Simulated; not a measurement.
# MoS2: the cost of one run

Method: DFT PBE+D3(BJ), scalar-relativistic, plane waves, PAW.

The COD entry's cell or inner coordinates are ideal or old and differ from later refinements, so a difference from it is no clean test against experiment.

3 further runs of the same task are left out: 3 set aside as unsound or not needed. Runs told in other sessions of the task aren't counted.

## (1) The system as given

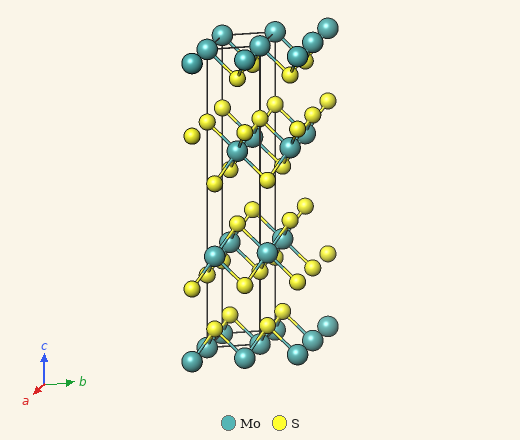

The starting structure, seen slightly off an axis (molybdenum teal, sulfur yellow). 2×2×1 cells are drawn. Atoms on the faces are drawn again on the opposite ones. The cell drawn here is the conventional one.

As a file:

```cif
data_structure
_symmetry_space_group_name_H-M 'R-3m:H'
_symmetry_Int_Tables_number 166
_cell_length_a 3.1342
_cell_length_b 3.1342
_cell_length_c 17.8650
_cell_angle_alpha 90.000
_cell_angle_beta 90.000
_cell_angle_gamma 120.000
_cell_volume 151.98
loop_
_atom_site_label
_atom_site_type_symbol
_atom_site_symmetry_multiplicity
_atom_site_Wyckoff_symbol
_atom_site_fract_x
_atom_site_fract_y
_atom_site_fract_z
_atom_site_occupancy
Mo1 Mo 3 a 0.00000 0.00000 0.00000 1
S1 S 6 c 0.00000 0.00000 0.75637 1
```

This cell was relaxed beforehand with the same method: volume 16.89 Å³/atom, gap on the mesh none (metal).

## (2) The grid

The energy is mapped over a normal mode and a strain (zone-centre modes of the cell shown) (x along [1 0 0], y along [1 2 0], z along [0 0 1] of the conventional cell).

The axes are (1) amplitude of mode 7 (265 cm⁻¹), largest displacement in the unstrained cell: 5 values from −0.135 Å; (2) normal strain along y: 5 values from −7.0 %.

Nothing else is relaxed (the pattern is fixed in fractional coordinates). Energies count from the relaxed high-symmetry cell. Points are written as (first, second).

The modes come from a phonon run on the reference cell, made beforehand.

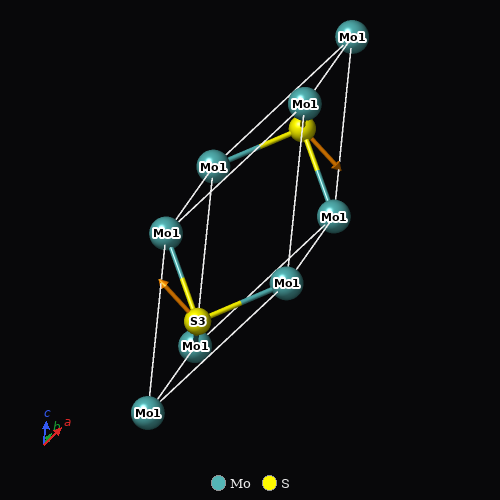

The reference structure; orange arrows give the pattern of the mode.

The patterns, per unit of each coordinate (Å):

```tsv
atom	x1	y1	z1
Mo1	0.000	0.000	0.000
S2	0.000	1.000	0.000
S3	0.000	-1.000	0.000
```

## (3) The run at (0.135 Å, 7.0 %)

The input, input.yaml:

```yaml
crystal:
  lattice:
    - [1.5671157387, 0.9681089221, 5.9549887142]
    - [-1.5671157387, 0.9681089221, 5.9549887142]
    - [0.0, -1.9362178443, 5.9549887142]
  atoms:
    - { symbol: Mo, position: [0.0, 0.0, 0.0] }
    - { symbol: S, position: [0.7812385173, 0.7812385173, 0.7066343087] }
    - { symbol: S, position: [0.2187614827, 0.2187614827, 0.2933656913] }
basis:
  ecutwfc: 420
kpoints:
  mp_grid: { grid: [15, 15, 15] }
hamiltonian:
  xc: pbe
  pseudopotentials: { kind: paw, paw: { folder: soft_1 } }
  dispersion: d3bj
scf:
  occupations: { method: gaussian, width: 0.15 }
output:
  forces: true
  stress: true
  eigenvalues: true
```

The run is started by

```console
dft run input.yaml --threads 2 --pin off --max-ram 4096MiB --backend cpu --events-out ev --progress --plain --runs-dir out
```

Q: Estimate wall time and peak memory on 2 threads of Arm Neoverse N1, shared host.

About 40 s, with a peak of 0.85 GiB.
